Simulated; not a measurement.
# How the lattice of NbC takes up heat

Niobocarbide (NbC) in the cubic space group Fm3̄m, with a = 4.486 Å. The phonons behind the curve were computed with PBE from force constants that density-functional perturbation theory gave on 4 × 4 × 4 wavevectors (a plane-wave cutoff of 1007 eV and 12 × 12 × 12 k-points).

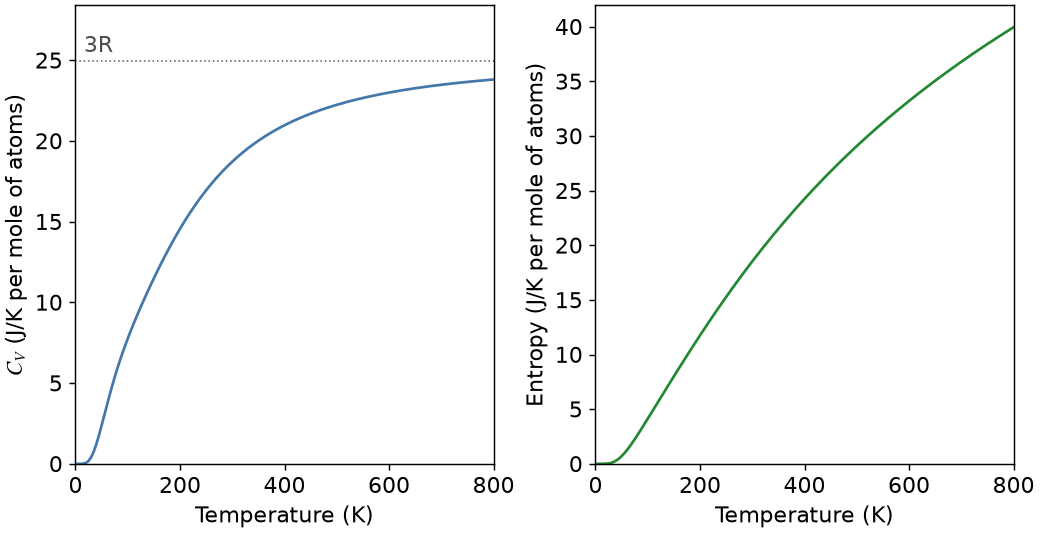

At 300 K the heat capacity is 18.7 J/K per mole of atoms, 75 % of the classical 3R = 24.9. It passes half of the classical value at 165 K. The highest phonon frequency is 639 cm⁻¹, which corresponds to 919 K: far below that temperature the stiffest modes are hardly excited. The vibrational entropy at 300 K is 18.5 J/K per mole of atoms. The calculation is harmonic and at constant volume, so a measured heat capacity at constant pressure lies somewhat higher at high temperature.

Cost of the run (DFPT phonons and electron-phonon coupling, PBE, NbC, 2 atoms, k-mesh 12×12×12, cutoff 1006.8 eV, q-mesh 4×4×4): 3.9 min of wall time on 16 threads of Arm Neoverse V2, shared host.
